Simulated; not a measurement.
# revPBE/aug-cc-pVTZ run of AlCl (aluminium monochloride)

Aim: the energy change on altering one bond length of AlCl (aluminium monochloride) at revPBE/aug-cc-pVTZ, from 2 runs. 

Program for the calculation: unnamed code.

34 further runs of the same task are left out: 34 set aside as unsound or not needed.

**What is known from experiment.**

For the free AlCl molecule, ultraviolet absorption in laser-ablated gas cooled by helium puts the A¹Π(v′=0) ← X¹Σ⁺(v=0) Q branch of Al³⁵Cl, a peak of overlapping lines, at 38237.4877 ± 0.0005 cm⁻¹ [1]. Laser-induced fluorescence in a cryogenic buffer-gas beam used the same Q transitions, at a nominal wavelength of 261.5 nm [2]. A Dunham fit to the absorption data, which cover only the 0–0 and 1–1 bands, gives a minimum-to-minimum energy Tₑ of 38253.22 ± 0.02 cm⁻¹ [1]. The Q-branch peak lies about 16 cm⁻¹ below this, chiefly because the zero-point energy is smaller in the A state.

For the A state, the fit gives harmonic frequencies ωₑ of 452.54 ± 0.05 cm⁻¹ (Al³⁵Cl) and 447.19 ± 0.05 cm⁻¹ (Al³⁷Cl) [1]; anharmonicity puts the fundamentals about 11 cm⁻¹ lower. The rotational constants Bₑ are 0.24535 ± 0.00002 and 0.23958 ± 0.00002 cm⁻¹, respectively [1]. The equilibrium bond length is reported as 2.1220 Å [1], but Bₑ implies a bond about 0.002 Å longer, so the third decimal is doubtful.

For the a³Π₁ state, two experimental Tₑ values quoted from earlier work are 24593.84 and 24855.46 cm⁻¹ [1]. Their difference is close to the zero-point energy of the triplet state, so the higher value may refer to its v=0 level, counted from the ground-state minimum, rather than to its own minimum. The same two experiments give a³Π₁–a³Π₀ splittings of 65.84 and 62.36 cm⁻¹, and a³Π₂–a³Π₁ splittings of 64.16 and 64.29 cm⁻¹ [1]; the spread is thus much larger for the lower interval.

Sources

[1] "Spectroscopy on the $A^1\Pi \leftarrow X^1\Sigma^+$ Transition of Buffer-Gas Cooled AlCl" (2021, arXiv:2105.01211)
[2] "Low Duty Cycle Pulsed UV Technique for Spectroscopy of Aluminum Monochloride" (2024, arXiv:2406.03483)

The runs below aren't set against these values.

**1. The structure to begin with**

AlCl has 2 atoms, charge 0, and is taken as a singlet. SMILES: `[Al][Cl]`. Geometry: the measured bond length.

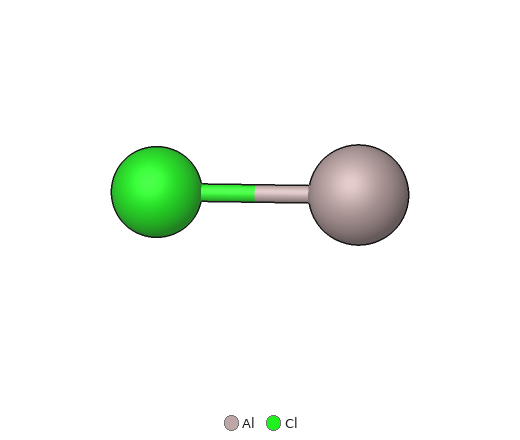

Viewed from a chosen angle; aluminium light grey, chlorine green.

**2. The energy at revPBE/aug-cc-pVTZ**

molecule.yaml reads:

```yaml
crystal:
  periodic: [false, false, false]
  atoms:
    - symbol: Al
      position_ang: [0.000000, 0.000000, 0.000000]
    - symbol: Cl
      position_ang: [0.000000, 0.000000, 2.130113]
basis:
  gaussian:
    orbitals: aug-cc-pVTZ
hamiltonian:
  xc: {name: revPBE}
accuracy: high
output: {orbitals: {seedname: orbitals}}
```

Launch:

```
$ dft run molecule.yaml --threads 1 --pin off --max-ram 3480MiB --events-out events.jsonl --progress --plain --runs-dir runs
```

What it wrote:

```text
Warning: RAYON_NUM_THREADS=1 ignored (pool sized by the plan → 1); use --threads N
Functional definition: revPBE
  name "revPBE"
  parameter kappa = 1.245
  parameter beta = 0.06672455060314922
  exchange = pbe_x(kappa = kappa, mu = beta*pi^2/3)
  correlation = pbe_c(beta = beta)
1311 factors; integrals over basis functions are off by at most 4.0e-9 eV
mean field evaluation 1: about -19117.1376 eV, gradient 1.8e1 eV
mean field evaluation 2: about -19115.3317 eV, gradient 3.1e1 eV
mean field evaluation 4: about -19118.0298 eV, gradient 1.3e0 eV
mean field evaluation 8: about -19118.0337 eV, gradient 7.0e-3 eV
mean field evaluation 16: about -19118.0337 eV, gradient 4.1e-7 eV
mean field -19118.03368775 eV, -702.5747793561 hartree, gradient 3.5e-8 eV, S^2 0.000000; 0 other end points of the search recorded, 0 dependent functions left out
reference -19118.03369172 eV, -702.5747795020 hartree; 15, 15 occupied and 85, 85 virtual orbitals, 1311 factors
Total energy: -19118.03369172 eV, -702.5747795020 hartree
```

Run time: 3.3 s. Hardware: 1 thread of AMD EPYC 7R13 (Zen 3), shared host; peak memory 0.2 GiB.

**3. The distorted shape**

in.yaml reads:

```yaml
crystal:
  periodic: [false, false, false]
  atoms:
    - {symbol: Al, position_ang: [0.000000, 0.000000, -1.065087]}
    - {symbol: Cl, position_ang: [0.000000, 0.000000, 2.130113]}
basis:
  gaussian:
    orbitals: aug-cc-pVTZ
hamiltonian:
  xc: {name: revPBE}
accuracy: high
output: {orbitals: {seedname: orbitals}}
```

Launch:

```
$ dft run in.yaml --threads 1 --pin off --max-ram 3480MiB --events-out events.jsonl --progress --plain --runs-dir runs
```

What it wrote, shortened:

```text
Warning: RAYON_NUM_THREADS=1 ignored (pool sized by the plan → 1); use --threads N
[... 6 set-up lines as earlier in the session ...]
1301 factors; integrals over basis functions are off by at most 3.5e-9 eV
mean field evaluation 1: about -19113.5972 eV, gradient 2.5e1 eV
mean field evaluation 2: about -18928.8484 eV, gradient 1.3e2 eV
mean field evaluation 4: about -19115.5393 eV, gradient 1.2e1 eV
mean field evaluation 8: about -19116.2516 eV, gradient 3.8e-1 eV
mean field evaluation 16: about -19116.2509 eV, gradient 1.7e-4 eV
mean field -19116.25092747 eV, -702.5092641244 hartree, gradient 6.4e-9 eV, S^2 0.000000; 0 other end points of the search recorded, 0 dependent functions left out
reference -19116.25093118 eV, -702.5092642604 hartree; 15, 15 occupied and 85, 85 virtual orbitals, 1301 factors
Total energy: -19116.25093118 eV, -702.5092642604 hartree
```

Run time: 3.3 s. Hardware: 1 thread of AMD EPYC 7R13 (Zen 3), shared host; peak memory 0.2 GiB.

**4. What came out**

Level: revPBE/aug-cc-pVTZ.

| quantity | value |
| --- | --- |
| first shape: total energy | -702.57478 Eh |
| first shape: HOMO energy | -6.03 eV |
| first shape: LUMO energy | -2.35 eV |
| first shape: HOMO–LUMO gap | 3.68 eV |
| distorted shape: total energy | -702.50926 Eh |
| distorted shape: HOMO energy | -5.58 eV |
| distorted shape: LUMO energy | -3.74 eV |
| distorted shape: HOMO–LUMO gap | 1.84 eV |
| energy change with the Al1–Cl2 bond stretched from 2.130 to 3.195 Å | 1.783 eV |

In words: With the Al1–Cl2 bond stretched from 2.130 to 3.195 Å the energy rises by 1.78 eV (172 kJ/mol). The first shape isn't relaxed at this level, so the change isn't measured from a minimum.
